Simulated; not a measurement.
Run report: CaSi2F2, geometry relaxation (part 1 of 3)

CaSi2F2 (interface cell, 15 atoms in the cell), computed with DFT PBE, scalar-relativistic, plane waves, PAW, no spin polarisation.

The structure derives from an entry of the Crystallography Open Database. It belongs to a series of runs on one base structure; here: film shifted by (0, 0) in the plane.

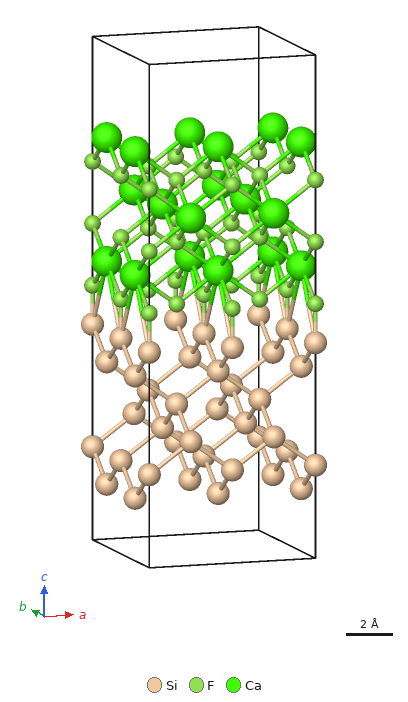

*The input geometry (ball-and-stick view of the 2 × 2 repeat of the cell, with the vacuum cut short, seen slightly off an axis).*

## Input
```yaml
crystal:
  lattice:
    - [3.8677060743, 0.0, 0.0]
    - [0.0, 3.8677060743, 0.0]
    - [0.0, 0.0, 30.4953826402]
  atoms:
    - { symbol: Si, position: [0.0, 0.5, 0.2459388717] }
    - { symbol: Si, position: [0.0, 0.0, 0.2907797781] }
    - { symbol: Si, position: [0.5, 0.0, 0.3356206844] }
    - { symbol: Si, position: [0.5, 0.5, 0.3804615907] }
    - { symbol: Si, position: [0.0, 0.5, 0.4253024971] }
    - { symbol: Si, position: [0.0, 0.0, 0.4701434034] }
    - { symbol: F, position: [0.0, 0.0, 0.5272012216] }
    - { symbol: F, position: [0.5000006435, 0.4999993565, 0.5272012216] }
    - { symbol: Ca, position: [1.1944e-06, 0.500000551, 0.572573203] }
    - { symbol: F, position: [0.5000017454, 0.5000017454, 0.6179451843] }
    - { symbol: F, position: [2.3889e-06, 1.102e-06, 0.6179451843] }
    - { symbol: Ca, position: [0.5000029399, 2.2964e-06, 0.6633171656] }
    - { symbol: F, position: [3.4909e-06, 3.4909e-06, 0.7086891469] }
    - { symbol: F, position: [0.5000041343, 0.5000028474, 0.7086891469] }
    - { symbol: Ca, position: [4.6853e-06, 0.5000040418, 0.7540611283] }
basis:
  ecutwfc: 420
kpoints:
  mp_grid: { grid: [7, 7, 1] }
hamiltonian:
  xc: pbe
scf:
  occupations: { method: gaussian, width: 0.05 }
output:
  forces: true
  eigenvalues: true
  populations: true
  write_density: true
  write_potential: true
  elf: true
  volumetric_format: npy
relax:
  adjacent_minimum: "off"
  f_tol: 0.03
  max_steps: 70
efield:
  axis: 3
  dipole_correction: true
  ramp_width: 0.04
```

Machine: 4 threads of Arm Neoverse V2, 24 GiB of memory available, shared host.

Command:
```bash
dft run input.yaml --threads 4 --pin off --max-ram 10240MiB --backend cpu --events-out ev --progress --plain --runs-dir out
```

## What the program printed
```
Warning: the atoms were moved onto the symmetric positions of the space group found under crystal.symmetry.tolerance 1.0e-5 (fractional; no operation is sought that the atoms, as they stand in a round, miss by more than twice it, and no atom is moved by as much as it), and the run uses the moved positions. Before a round's move an operation carried an atom to 3.44e-5 Å from where it should land, the largest such distance. Atom 14 (counting from 0) moved farthest, by 2.39e-5 Å; the longest move in fractions of the cell, of whichever atom, is 0.61 of the tolerance, in 1 round. To run the atoms as typed, lower crystal.symmetry.tolerance until the operations that they miss are no longer found, or set crystal.symmetry.detect: false (a key that needs symmetry detection or time reversal refuses this as the deck is read). The positions used, in the order of the run's atom list: position: [2.117582368135751e-22, 0.5, 0.2459388717]; position: [2.117582368135751e-22, 3.3118564721169516e-17, 0.2907797781]; position: [0.49999999999999994, 3.3118564721169516e-17, 0.3356206844]; position: [0.49999999999999994, 0.5, 0.3804615907]; position: [2.117582368135751e-22, 0.5, 0.4253024971]; position: [2.117582368135751e-22, 3.3118564721169516e-17, 0.4701434034]; position: [2.117582368135751e-22, 3.3118564721169516e-17, 0.5272012216]; position: [0.49999999999999994, 0.5, 0.5272012216]; position: [0.0, 0.5, 0.572573203]; position: [0.49999999999999994, 0.5, 0.6179451843]; position: [2.117582368135751e-22, 3.3118564721169516e-17, 0.6179451843]; position: [0.49999999999999994, -1.2709729373550777e-17, 0.6633171656]; position: [3.703355100337889e-17, 7.478835056134482e-17, 0.7086891469]; position: [0.49999999999999994, 0.5, 0.7086891469]; position: [2.178356982101247e-17, 0.5, 0.7540611283];
Engine: dft, aarch64-unknown-linux-gnu
Pseudopotentials: kind: paw
Pseudopotential: Si, paw, valence charge 4, recommended cutoff 420 eV (normal), Si.paw
Pseudopotential: F, paw, valence charge 7, recommended cutoff 420 eV (normal), F.paw
Pseudopotential: Ca, paw, valence charge 10, recommended cutoff 420 eV (normal), Ca.paw
Functional definition: PBE
  parameter kappa = 0.804
  parameter beta = 0.06672455060314922
  exchange = pbe_x(kappa = kappa, mu = beta*pi^2/3)
  correlation = pbe_c(beta = beta)
Crystal: 15 atoms, lattice volume = 456.185 Å³
Basis set: ecut = 420 eV, 8997 PW (Γ), exchange–correlation on 54×54×432 points (8 copies of the dense FFT grid, shifted against one another)
Bands: 63, of which v1, the nominal top of the filled ones, is band 48 counted from 1 (47 counted from 0)
Symmetry: 4 space group operations
Space group: Pmm2 (ITA 25), of the structure as read, at distance tolerance 7.7e-5 Å
k-points: 16 of 49
Non-local potential: Si, projectors of the file, l = 0: 2, l = 1: 2, l = 2: 2
Non-local potential: F, projectors of the file, l = 0: 2, l = 1: 2, l = 2: 1
Non-local potential: Ca, projectors of the file, l = 0: 3, l = 1: 2, l = 2: 2
PAW form: soft (Blöchl's): semilocal exchange-correlation on the pseudo side does not see the compensation charge
PAW one-centre angular grid: Si, 110 points (default); XC on 64 Gauss nodes
PAW one-centre angular grid: F, 110 points (default); XC on 64 Gauss nodes
PAW one-centre angular grid: Ca, 110 points (default); XC on 64 Gauss nodes
Initial density: superposition of atomic densities (neutral atoms: chi_scale 0, normalization atom), corrected by the library's trained network
Initial wavefunctions: pseudopotential atomic-orbital guess
Functional: x = pbe(κ = 0.804, μ = 0.2195149727645171), c = pbe(β = 0.06672455060314922)
SCF iter   1: F=—  HF=-14127.319021 eV  |F-HF|=—  |Δ(HF+E_count)|=         —  Δρ=2.99e-3  dr2=1.20e0  ethr=1.77e-3  p=0.123 e·Å  D=4.89e-2 V/Å  ΔV_dip=-1.49 eV  dr2_dipole=1.46e0  V_vac-E_F(+/−)=3.74/5.23 eV  ⟨swp⟩=14.1  Hψ=6306  notcnv=0  defer=40
efield: sawtooth ramp at fractional position 0.9800 (placed from the atoms, in the widest stretch of the axis that holds none; the zero of the levels goes with the place), width 0.0400; the density the first Hamiltonian is built on has a dipole p = 0.123 e·Å; the dipole correction subtracts the counter field D = 4.89e-2 V/Å, which shifts the + side's vacuum level by -1.49 eV against the − side's; the planar-averaged density in the ramp window peaks in size at 3.5e-5 e/Å³
preconditioner: auto → LDOS  [insulator: Δε(μ)=0.100 eV  Ē_g=8.291 eV  σ=0.050 eV  W_gap=0.74  n_scr=72 (ndim 8)  ℏωp=13.5 eV  f_vac=0.373  D(μ)=3.28/eV (n_scr^D=10)  ε∞_Penn≈3.6  β→1.0]
SCF iter   2: F=—  HF=-14127.715504 eV  |F-HF|=—  |Δ(HF+E_count)|=   3.96e-1  Δρ=1.15e-2  dr2=2.39e1  ethr=1.25e-3  p=0.264 e·Å  D=1.05e-1 V/Å  ΔV_dip=-3.20 eV  dr2_dipole=2.81e1  V_vac-E_F(+/−)=3.26/6.45 eV  ⟨swp⟩=2.6  Hψ=1372  notcnv=0  defer=139  recentre
SCF iter   3: F=—  HF=-14127.294394 eV  |F-HF|=—  |Δ(HF+E_count)|=   4.21e-1  Δρ=1.86e-3  dr2=5.43e-1  ethr=1.25e-3  p=0.132 e·Å  D=5.25e-2 V/Å  ΔV_dip=-1.60 eV  dr2_dipole=6.46e-1  V_vac-E_F(+/−)=3.78/5.38 eV  ⟨swp⟩=2.6  Hψ=1296  notcnv=0  defer=50
SCF iter   4: F=—  HF=-14127.274126 eV  |F-HF|=—  |Δ(HF+E_count)|=   2.03e-2  Δρ=1.33e-3  dr2=2.49e-1  ethr=5.66e-4  p=0.147 e·Å  D=5.85e-2 V/Å  ΔV_dip=-1.78 eV  dr2_dipole=2.37e-1  V_vac-E_F(+/−)=3.77/5.56 eV  ⟨swp⟩=1.9  Hψ=1160  notcnv=0  defer=83
SCF iter   5: F=—  HF=-14127.589929 eV  |F-HF|=—  |Δ(HF+E_count)|=   3.16e-1  Δρ=8.26e-3  dr2=2.43e1  ethr=2.59e-4  p=0.236 e·Å  D=9.36e-2 V/Å  ΔV_dip=-2.86 eV  dr2_dipole=2.85e1  V_vac-E_F(+/−)=3.00/5.85 eV  ⟨swp⟩=2.4  Hψ=1285  notcnv=0  defer=125  recentre
SCF iter   6: F=—  HF=-14127.262621 eV  |F-HF|=—  |Δ(HF+E_count)|=   3.27e-1  Δρ=9.16e-4  dr2=2.23e-1  ethr=2.59e-4  p=0.155 e·Å  D=6.17e-2 V/Å  ΔV_dip=-1.88 eV  dr2_dipole=2.26e-1  V_vac-E_F(+/−)=3.71/5.59 eV  ⟨swp⟩=2.2  Hψ=1312  notcnv=0  defer=131
SCF iter   7: F=—  HF=-14127.257493 eV  |F-HF|=—  |Δ(HF+E_count)|=   5.13e-3  Δρ=8.64e-4  dr2=1.38e-1  ethr=2.32e-4  p=0.171 e·Å  D=6.80e-2 V/Å  ΔV_dip=-2.07 eV  dr2_dipole=1.33e-1  V_vac-E_F(+/−)=3.53/5.60 eV  ⟨swp⟩=1.6  Hψ=982  notcnv=0  defer=128
SCF iter   8: F=—  HF=-14127.255764 eV  |F-HF|=—  |Δ(HF+E_count)|=   1.73e-3  Δρ=6.02e-4  dr2=7.66e-2  ethr=1.44e-4  p=0.169 e·Å  D=6.70e-2 V/Å  ΔV_dip=-2.04 eV  dr2_dipole=8.13e-2  V_vac-E_F(+/−)=3.57/5.61 eV  ⟨swp⟩=1.1  Hψ=955  notcnv=0  defer=125
SCF iter   9: F=—  HF=-14127.254461 eV  |F-HF|=—  |Δ(HF+E_count)|=   1.30e-3  Δρ=8.94e-5  dr2=9.36e-4  ethr=7.98e-5  p=0.164 e·Å  D=6.50e-2 V/Å  ΔV_dip=-1.98 eV  dr2_dipole=9.85e-4  V_vac-E_F(+/−)=3.63/5.61 eV  ⟨swp⟩=1.0  Hψ=878  notcnv=0  defer=125
SCF iter  10: F=—  HF=-14127.254400 eV  |F-HF|=—  |Δ(HF+E_count)|=   6.07e-5  Δρ=4.76e-5  dr2=8.20e-5  ethr=9.75e-7  p=0.164 e·Å  D=6.51e-2 V/Å  ΔV_dip=-1.98 eV  dr2_dipole=2.07e-5  V_vac-E_F(+/−)=3.63/5.61 eV  ⟨swp⟩=1.4  Hψ=998  notcnv=0  defer=126
SCF iter  11: F=-14127.254375 eV  HF=-14127.254397 eV  |F-HF|=2.14e-5  |Δ(HF+E_count)|=   3.63e-6  Δρ=2.99e-5  dr2=1.57e-5  ethr=2.34e-8  p=0.164 e·Å  D=6.50e-2 V/Å  ΔV_dip=-1.98 eV  dr2_dipole=7.44e-6  V_vac-E_F(+/−)=3.63/5.61 eV  ⟨swp⟩=29.5  Hψ=11431  notcnv=0
SCF 1 converged in 11 iterations: F = -14127.254375 eV  dr2 = 1.57e-5
  greatest PAW one-centre occupation: 0.995 electrons in one spin orbital (limit 2), on the Ca atom at site 14 (counted from 0), in its partial waves of l = 0
relax step   1: F+E_penalty+E_count = -14127.25437518 eV  Δ(F+E_penalty+E_count) = +0.000e0 eV  max|allowed force component| = 1.238e0 eV/Å  Δτ_max = 0.0000 Å  (11 SCF iters, dr2 threshold 2.25e-5 eV, accepted)
Initial density: handed on by an earlier stage of this run
Initial wavefunctions: those handed on with the density
iter 1 solved again at ethr=1.58e-4 eV; its pass at ethr=3.10e-3 eV (dr2=1.51e-1 eV) is discarded
SCF iter   1: F=—  HF=-14127.650413 eV  |F-HF|=—  |Δ(HF+E_count)|=         —  Δρ=6.98e-3  dr2=1.53e-1  ethr=1.58e-4  p=0.164 e·Å  D=6.50e-2 V/Å  ΔV_dip=-1.98 eV  dr2_dipole=1.42e-2  V_vac-E_F(+/−)=3.64/5.62 eV  ⟨swp⟩=1.5  Hψ=4208  notcnv=0  defer=122
efield: sawtooth ramp at fractional position 0.9800 (handed on by an earlier solve), width 0.0400; the density the first Hamiltonian is built on has a dipole p = 0.164 e·Å; the dipole correction subtracts the counter field D = 6.50e-2 V/Å, which shifts the + side's vacuum level by -1.98 eV against the − side's; the planar-averaged density in the ramp window peaks in size at 6.8e-6 e/Å³
preconditioner: auto → LDOS  [insulator: Δε(μ)=0.144 eV  Ē_g=8.400 eV  σ=0.050 eV  W_gap=0.53  n_scr=72 (ndim 8)  ℏωp=13.5 eV  f_vac=0.377  D(μ)=2.16/eV (n_scr^D=8)  ε∞_Penn≈3.6  β→1.0]
SCF iter   2: F=—  HF=-14129.270376 eV  |F-HF|=—  |Δ(HF+E_count)|=    1.62e0  Δρ=1.61e-2  dr2=8.94e1  ethr=1.58e-4  p=0.332 e·Å  D=1.32e-1 V/Å  ΔV_dip=-4.01 eV  dr2_dipole=1.07e2  V_vac-E_F(+/−)=2.03/6.04 eV  ⟨swp⟩=3.8  Hψ=2951  notcnv=0  defer=148  recentre
SCF iter   3: F=—  HF=-14127.640594 eV  |F-HF|=—  |Δ(HF+E_count)|=    1.63e0  Δρ=6.18e-3  dr2=1.23e-1  ethr=1.58e-4  p=0.159 e·Å  D=6.30e-2 V/Å  ΔV_dip=-1.92 eV  dr2_dipole=1.66e-2  V_vac-E_F(+/−)=3.70/5.62 eV  ⟨swp⟩=4.5  Hψ=2108  notcnv=0  defer=122
SCF iter   4: F=—  HF=-14127.632679 eV  |F-HF|=—  |Δ(HF+E_count)|=   7.92e-3  Δρ=5.35e-3  dr2=9.78e-2  ethr=1.28e-4  p=0.156 e·Å  D=6.20e-2 V/Å  ΔV_dip=-1.89 eV  dr2_dipole=1.79e-2  V_vac-E_F(+/−)=3.73/5.62 eV  ⟨swp⟩=1.0  Hψ=1151  notcnv=0  defer=124
SCF iter   5: F=—  HF=-14127.620953 eV  |F-HF|=—  |Δ(HF+E_count)|=   1.17e-2  Δρ=3.81e-3  dr2=5.95e-2  ethr=1.02e-4  p=0.149 e·Å  D=5.93e-2 V/Å  ΔV_dip=-1.81 eV  dr2_dipole=2.20e-2  V_vac-E_F(+/−)=3.82/5.63 eV  ⟨swp⟩=1.4  Hψ=883  notcnv=0  defer=124
SCF iter   6: F=—  HF=-14127.613201 eV  |F-HF|=—  |Δ(HF+E_count)|=   7.75e-3  Δρ=6.09e-4  dr2=2.94e-2  ethr=6.20e-5  p=0.141 e·Å  D=5.59e-2 V/Å  ΔV_dip=-1.71 eV  dr2_dipole=3.30e-2  V_vac-E_F(+/−)=3.92/5.63 eV  ⟨swp⟩=2.0  Hψ=1701  notcnv=0  defer=124
SCF iter   7: F=—  HF=-14127.611577 eV  |F-HF|=—  |Δ(HF+E_count)|=   1.62e-3  Δρ=3.33e-4  dr2=2.09e-2  ethr=3.06e-5  p=0.146 e·Å  D=5.80e-2 V/Å  ΔV_dip=-1.77 eV  dr2_dipole=2.34e-2  V_vac-E_F(+/−)=3.86/5.63 eV  ⟨swp⟩=1.0  Hψ=897  notcnv=0  defer=125
SCF iter   8: F=—  HF=-14127.609838 eV  |F-HF|=—  |Δ(HF+E_count)|=   1.74e-3  Δρ=2.24e-4  dr2=1.81e-2  ethr=2.18e-5  p=0.152 e·Å  D=6.03e-2 V/Å  ΔV_dip=-1.84 eV  dr2_dipole=2.12e-2  V_vac-E_F(+/−)=3.79/5.63 eV  ⟨swp⟩=1.0  Hψ=883  notcnv=0  defer=125
SCF iter   9: F=—  HF=-14127.608719 eV  |F-HF|=—  |Δ(HF+E_count)|=   1.12e-3  Δρ=2.14e-4  dr2=1.64e-2  ethr=1.89e-5  p=0.156 e·Å  D=6.19e-2 V/Å  ΔV_dip=-1.89 eV  dr2_dipole=1.94e-2  V_vac-E_F(+/−)=3.74/5.63 eV  ⟨swp⟩=1.0  Hψ=1078  notcnv=0  defer=132
SCF iter  10: F=—  HF=-14127.606897 eV  |F-HF|=—  |Δ(HF+E_count)|=   1.82e-3  Δρ=3.06e-4  dr2=4.85e-3  ethr=1.71e-5  p=0.167 e·Å  D=6.63e-2 V/Å  ΔV_dip=-2.02 eV  dr2_dipole=5.83e-3  V_vac-E_F(+/−)=3.62/5.64 eV  ⟨swp⟩=1.1  Hψ=965  notcnv=0  defer=134
SCF iter  11: F=—  HF=-14127.606927 eV  |F-HF|=—  |Δ(HF+E_count)|=   3.04e-5  Δρ=2.37e-4  dr2=1.16e-2  ethr=5.06e-6  p=0.168 e·Å  D=6.65e-2 V/Å  ΔV_dip=-2.03 eV  dr2_dipole=1.46e-2  V_vac-E_F(+/−)=3.62/5.64 eV  ⟨swp⟩=1.6  Hψ=885  notcnv=0  defer=134  recentre
SCF iter  12: F=—  HF=-14127.607116 eV  |F-HF|=—  |Δ(HF+E_count)|=   1.89e-4  Δρ=1.72e-4  dr2=9.94e-3  ethr=5.06e-6  p=0.162 e·Å  D=6.44e-2 V/Å  ΔV_dip=-1.96 eV  dr2_dipole=1.20e-2  V_vac-E_F(+/−)=3.66/5.63 eV  ⟨swp⟩=1.3  Hψ=877  notcnv=0  defer=134
SCF iter  13: F=—  HF=-14127.606731 eV  |F-HF|=—  |Δ(HF+E_count)|=   3.85e-4  Δρ=4.71e-5  dr2=5.38e-4  ethr=5.06e-6  p=0.165 e·Å  D=6.55e-2 V/Å  ΔV_dip=-2.00 eV  dr2_dipole=6.38e-4  V_vac-E_F(+/−)=3.64/5.64 eV  ⟨swp⟩=1.2  Hψ=882  notcnv=0  defer=134
SCF iter  14: F=—  HF=-14127.606749 eV  |F-HF|=—  |Δ(HF+E_count)|=   1.79e-5  Δρ=8.00e-5  dr2=2.31e-3  ethr=5.60e-7  p=0.167 e·Å  D=6.61e-2 V/Å  ΔV_dip=-2.02 eV  dr2_dipole=2.85e-3  V_vac-E_F(+/−)=3.63/5.64 eV  ⟨swp⟩=2.0  Hψ=1193  notcnv=0  defer=134  recentre
SCF iter  15: F=—  HF=-14127.606713 eV  |F-HF|=—  |Δ(HF+E_count)|=   3.59e-5  Δρ=3.33e-5  dr2=3.91e-4  ethr=5.60e-7  p=0.166 e·Å  D=6.59e-2 V/Å  ΔV_dip=-2.01 eV  dr2_dipole=4.80e-4  V_vac-E_F(+/−)=3.63/5.64 eV  ⟨swp⟩=1.1  Hψ=970  notcnv=0  defer=134
SCF iter  16: F=—  HF=-14127.606710 eV  |F-HF|=—  |Δ(HF+E_count)|=   2.83e-6  Δρ=2.59e-5  dr2=2.39e-4  ethr=4.07e-7  p=0.166 e·Å  D=6.59e-2 V/Å  ΔV_dip=-2.01 eV  dr2_dipole=2.95e-4  V_vac-E_F(+/−)=3.63/5.64 eV  ⟨swp⟩=1.0  Hψ=872  notcnv=0  defer=134
SCF iter  17: F=-14127.606636 eV  HF=-14127.606705 eV  |F-HF|=6.96e-5  |Δ(HF+E_count)|=   4.48e-6  Δρ=9.65e-6  dr2=3.14e-5  ethr=9.98e-8  p=0.166 e·Å  D=6.58e-2 V/Å  ΔV_dip=-2.01 eV  dr2_dipole=3.89e-5  V_vac-E_F(+/−)=3.63/5.64 eV  ⟨swp⟩=22.0  Hψ=9657  notcnv=0
SCF 2 converged in 17 iterations: F = -14127.606636 eV  dr2 = 3.14e-5
[... from here on the iterations of each SCF are left out, up to the last one ...]
relax step   2: F+E_penalty+E_count = -14127.60663581 eV  Δ(F+E_penalty+E_count) = -3.523e-1 eV  max|allowed force component| = 9.110e-1 eV/Å  Δτ_max = 0.1567 Å  (17 SCF iters, dr2 threshold 9.58e-5 eV, accepted)
efield: sawtooth ramp at fractional position 0.9800 (handed on by an earlier solve), width 0.0400; the density the first Hamiltonian is built on has a dipole p = 0.166 e·Å; the dipole correction subtracts the counter field D = 6.58e-2 V/Å, which shifts the + side's vacuum level by -2.01 eV against the − side's; the planar-averaged density in the ramp window peaks in size at 5.3e-6 e/Å³
preconditioner: auto → LDOS  [insulator: Δε(μ)=0.139 eV  Ē_g=8.516 eV  σ=0.050 eV  W_gap=0.53  n_scr=72 (ndim 8)  ℏωp=13.5 eV  f_vac=0.376  D(μ)=2.16/eV (n_scr^D=8)  ε∞_Penn≈3.5  β→1.0]
SCF 3 converged in 21 iterations: F = -14127.726122 eV  dr2 = 4.38e-5
```

Time and hardware: the PBE relaxation behind this (15 atoms in its input) needed 2.2 min of wall time on 4 threads of Arm Neoverse V2. The machine was shared, so the time is rough. The program was a development build.
